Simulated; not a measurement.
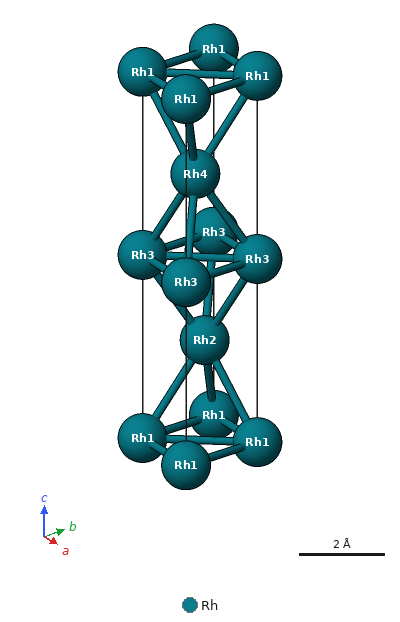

**Figure 1.** The input geometry (ball-and-stick view of the cell of the calculation, seen slightly off an axis; atoms are numbered from 1 in the order of the input). Near neighbours in the crystal (not all of them lie inside the picture): Rh has 12 Rh at 2.74 Å.

Single-point calculation of Rh

System: Rh (P6₃/mmc, 4 atoms in the cell).
Method: DFT, r2SCAN, plane waves, PAW, no spin polarisation.

The structure derives from a Materials Project entry. Some settings of this run were made unusual or wrong on purpose. Figures and captions count atoms from 1; the log counts them from 0 in places.

**The input**
```yaml
crystal:
  lattice:
    - [2.7415839625, 0.0, 0.0]
    - [-1.3707919812, 2.3742813581, 0.0]
    - [0.0, 0.0, 8.9495497588]
  atoms:
    - { symbol: Rh, position: [0.0, 0.0, 0.0] }
    - { symbol: Rh, position: [0.3333333333, 0.6666666667, 0.25] }
    - { symbol: Rh, position: [0.0, 0.0, 0.5] }
    - { symbol: Rh, position: [0.6666666667, 0.3333333333, 0.75] }
basis:
  ecutwfc: 500
kpoints:
  mp_grid: { grid: [18, 17, 7] }
hamiltonian:
  xc: r2scan
scf:
  occupations: { method: gaussian, width: 0.1 }
  max_iter: 80
output:
  forces: true
  eigenvalues: true
  stress: true
```

Run on 1 thread of Intel Xeon (Granite Rapids), 192 GiB of memory available, shared host.

Launch command:
```bash
dft run input.yaml --threads 1 --pin off --max-ram 2560MiB --backend cpu --events-out ev --progress --plain --runs-dir out
```

**Log**
```
Warning: crystal.symmetry: narrowed to the stabiliser of the k-point mesh — unitary ops 24 → 4; excluded 20 operations that carry a point of the 18×17×7 mesh (shift [0, 0, 0]) off the mesh (the run samples exactly the mesh kpoints.mp_grid names, as under crystal.symmetry.detect: false, and its converged state has the mesh's symmetry, not the crystal's; ε∞, the Born charges and the force constants of a linear response (`dielectric:` by the response, `phonons.method: dfpt`) are averaged over those of the crystal's operations that the state keeps within a tolerance, where `mesh_tensors`, `unaveraged_element` or `gamma_mean_max_change_ev_ang2` stands beside them; a row that `dielectric.field_direction` solves alone is averaged likewise, with nothing beside; a Γ-centred mesh of equal divisions is mapped onto itself by every operation and keeps the whole group, as does a half-shifted one under kpoints.further_shifts: images)
Engine: dft, x86_64-unknown-linux-gnu
Pseudopotentials: kind: paw
Pseudopotential: Rh, paw, valence charge 17, recommended cutoff 500 eV (meta_gga), Rh.paw
Functional definition: r2SCAN
  parameter k0 = 0.174
  parameter k1 = 0.065
  parameter a1 = 4.9479
  exchange = r2scan_x(k0 = k0, k1 = k1, a1 = a1)
  correlation = r2scan_c
Crystal: 4 atoms, lattice volume = 58.255 Å³
Basis set: ecut = 500 eV, 1425 PW (Γ), exchange–correlation on 80×80×288 points (64 copies of the dense FFT grid, shifted against one another)
Bands: 41, of which v1, the nominal top of the filled ones, is band 34 counted from 1 (33 counted from 0)
Symmetry: 4 space group operations
k-points: 616 of 2142
Non-local potential: Rh, projectors of the file, l = 0: 3, l = 1: 2, l = 2: 2, l = 3: 1
PAW form: soft (Blöchl's): semilocal exchange-correlation on the pseudo side does not see the compensation charge
PAW frozen core: Rh, regenerated for the run's functional (the file was generated under x = pbe(κ = 0.804, μ = 0.2195149727645171), c = pbe(β = 0.06672455060314922))
PAW one-centre angular grid: Rh, 590 points (default); XC on 160 Gauss nodes
Initial density: superposition of atomic densities (neutral atoms: chi_scale 0, normalization atom), corrected by the library's trained network
Initial wavefunctions: pseudopotential atomic-orbital guess
Functional: x = r2scan, c = r2scan; τ floored in thin density (d = 2e-4 eV/Å³)
SCF iter   1: F=—  HF=-25660.820834 eV  |F-HF|=—  |Δ(HF+E_count)|=         —  Δρ=1.10e-2  dr2=1.73e-2  dr2_τ=2.79e-2  ethr=1.77e-3  ⟨swp⟩=5.9  Hψ=88334  notcnv=0  defer=57
preconditioner: auto → Kerker (q_TF=auto, 2.800 Å⁻¹)  [metal: Δε(μ)=0.002 eV  Ē_g=6.363 eV  σ=0.100 eV  W_gap=0.01  n_scr=24 (ndim 8)  ℏωp=29.2 eV  f_vac=0.000  D(μ)=6.00/eV (n_scr^D=66)]
SCF iter   2: F=—  HF=-25660.859072 eV  |F-HF|=—  |Δ(HF+E_count)|=   3.82e-2  Δρ=6.83e-3  dr2=8.07e-3  dr2_τ=9.88e-4  ethr=2.55e-5  ⟨swp⟩=2.0  Hψ=41286  notcnv=0  defer=150
SCF iter   3: F=—  HF=-25660.861765 eV  |F-HF|=—  |Δ(HF+E_count)|=   2.69e-3  Δρ=1.51e-3  dr2=2.35e-3  dr2_τ=2.54e-4  ethr=1.19e-5  ⟨swp⟩=2.4  Hψ=41038  notcnv=0  defer=150
SCF iter   4: F=—  HF=-25660.861822 eV  |F-HF|=—  |Δ(HF+E_count)|=   5.71e-5  Δρ=1.22e-3  dr2=1.44e-3  dr2_τ=1.25e-4  ethr=3.46e-6  ⟨swp⟩=1.3  Hψ=26139  notcnv=0  defer=150
SCF iter   5: F=—  HF=-25660.861764 eV  |F-HF|=—  |Δ(HF+E_count)|=   5.85e-5  Δρ=4.95e-4  dr2=2.12e-4  dr2_τ=3.65e-6  ethr=2.12e-6  ⟨swp⟩=1.0  Hψ=24761  notcnv=0  defer=150
SCF iter   6: F=—  HF=-25660.861769 eV  |F-HF|=—  |Δ(HF+E_count)|=   4.76e-6  Δρ=1.44e-4  dr2=1.53e-5  dr2_τ=3.00e-7  ethr=3.12e-7  ⟨swp⟩=1.0  Hψ=24761  notcnv=0  defer=150
SCF iter   7: F=—  HF=-25660.861775 eV  |F-HF|=—  |Δ(HF+E_count)|=   6.74e-6  Δρ=4.32e-5  dr2=7.09e-7  dr2_τ=3.94e-8  ethr=2.25e-8  ⟨swp⟩=2.0  Hψ=32787  notcnv=0  defer=150
SCF iter   8: F=-25660.861777 eV  HF=-25660.861777 eV  |F-HF|=9.37e-8  |Δ(HF+E_count)|=   1.37e-6  Δρ=1.35e-5  dr2=9.23e-8  dr2_τ=2.53e-9  ethr=1.47e-10  ⟨swp⟩=5.6  Hψ=108501  notcnv=0
SCF 1 converged in 8 iterations: F = -25660.861777 eV  dr2 = 9.23e-8
  greatest PAW one-centre occupation: 1.000 electrons in one spin orbital (limit 2), on the Rh atom at site 2 (counted from 0), in its partial waves of l = 0
SCF converged after 8 iterations
Free energy (F): -25660.861777 eV
Harris-Foulkes:  -25660.861777 eV  (|F-HF|=9.37e-8)
Internal energy: -25660.831992 eV  (E = F + TS)
E sigma→0 (E₀):  -25660.846884 eV
Entropy (-TS):   -0.029785 eV (-7.446 meV/atom)
Fermi energy:    20.629516 eV
--- Per-component energies (eV) ---
  E_band       = -503.797032
  E_kinetic    = 2285.259594
  E_local      = -6539.335302  (includes V_loc(G=0)·N_el)
  E_nonlocal   = 1422.015837
  E_hartree    = 2297.049205
  E_xc         = -864.041820
  E_vxc        = -1251.777213  (∫ρ·V_xc dr)
  E_paw        = -14416.740115  (= ΣΔE_a)
  E_vpaw       = -1098.838037  (= ΣTr[D̂ρ^β])
  E_aug_tail   = 0.002788  (compensation charges beyond the density's cutoff)
  E_vtau       = 84.781186  (kinetic-family band-sum trace: ∫τ·v_τ [+ j·A + Jᵃ·Aᵃ] dr)
  E_ewald      = -9843.562342
  E_core_change = -1.479838  (= ΣΔE_core)
  E_smearing   = -0.029785  (= −TS)
  E_closure    = -0.000000  (closes the sum)
  Σ components = -25660.861777   (vs F -25660.861777, Δ=0.00e0)
--- Forces (eV/Å), atoms counted from 1 ---
  atom   1  Rh    -0.00000000     0.00000000    -0.00000000
  atom   2  Rh    -0.00254547    -0.00041887    -0.00000000
  atom   3  Rh     0.00000000     0.00000000    -0.00000000
  atom   4  Rh     0.00254547     0.00041887     0.00000000
  max |Σ_I F_I| component: 4.34e-19 eV/Å
--- Stress (GPa, compression-positive) ---
      -14.048664      -0.012615      -0.000000
       -0.012615     -14.044250      -0.000000
       -0.000000      -0.000000     -14.115308
  P = ⅓ Tr σ = -14.0694 GPa (-140.694 kbar)
--- Band table (eV; the first three rows and the last of 616) ---
  k-point 0: bands = ["-60.3561", "-60.3168", "-60.2979", "-60.2583", "-27.7036", "-27.3958", "-27.3841", "-27.1570", "-27.1558", "-27.1227", "-27.1208", "-27.1000", "-27.0990", "-27.0669", "-27.0650", "-27.0641", "12.8792", "14.6659", "14.6805", "14.7613", "17.5993", "17.6178", "17.6182", "17.6360", "17.6731", "17.6736", "17.6996", "18.0293", "18.0297", "18.1427", "18.1429", "19.2164", "19.2172", "19.7911", "19.7924", "20.2678", "20.2685", "21.0088", "21.0095", "21.5784", "29.0916"]
  k-point 1: bands = ["-60.3549", "-60.3216", "-60.2931", "-60.2595", "-27.6959", "-27.4608", "-27.3187", "-27.1559", "-27.1547", "-27.1264", "-27.1247", "-27.0962", "-27.0952", "-27.0751", "-27.0661", "-27.0652", "12.9303", "14.3742", "14.7736", "14.8525", "17.4321", "17.6317", "17.6322", "17.6792", "17.6891", "17.6896", "18.0051", "18.0055", "18.0082", "18.1160", "18.1162", "19.2494", "19.2503", "19.7588", "19.7600", "20.3179", "20.3186", "20.9782", "20.9789", "21.3662", "29.3651"]
  k-point 2: bands = ["-60.3515", "-60.3302", "-60.2845", "-60.2630", "-27.6730", "-27.5273", "-27.2509", "-27.1528", "-27.1516", "-27.1336", "-27.1322", "-27.0993", "-27.0887", "-27.0879", "-27.0693", "-27.0684", "13.0814", "14.0088", "14.8079", "14.9140", "17.4009", "17.6217", "17.6714", "17.6719", "17.7317", "17.7322", "17.9475", "17.9479", "18.0463", "18.0466", "18.5929", "19.3363", "19.3371", "19.6784", "19.6794", "20.4425", "20.4431", "20.8143", "20.8905", "20.8912", "30.1007"]
  k-point 615: bands = ["-60.2594", "-60.2575", "-60.2302", "-60.2284", "-27.6701", "-27.6566", "-27.6255", "-27.6095", "-27.3380", "-27.3254", "-27.2870", "-27.2755", "-27.2217", "-27.2064", "-27.1811", "-27.1703", "14.9454", "14.9635", "15.1306", "15.2381", "15.4153", "15.4350", "17.1768", "17.1919", "17.8947", "18.1307", "19.1349", "19.3420", "19.6217", "19.9620", "20.3268", "20.6603", "21.1325", "21.1571", "21.3360", "21.3457", "23.3539", "23.6091", "24.9374", "25.2170", "29.7063"]
```

**Outcome**

| quantity | value |
| --- | --- |
| outcome | converged |
| space group (tolerance 0.01 Å) | P6₃/mmc (194) |
| electrons treated | 68 |
| free energy | −25660.8618 eV |
| Fermi energy | 20.630 eV |
| gap on the k-point mesh | none (metallic) |
| pressure | −14.07 GPa |
| largest force (length of the vector) | 0.003 eV/Å |
| wall time | 74 s |
| peak memory | 1.4 GiB |

This input holds a deliberate fault: a mesh that breaks the symmetry (`kpoints.mp_grid.grid`). The mesh lacks the symmetry of the lattice, so spurious forces and shear stress can appear. The run converged all the same; its numbers are those of the faulty input and shouldn't be used. The program warns: the k-point mesh lowers the symmetry that the run can use.
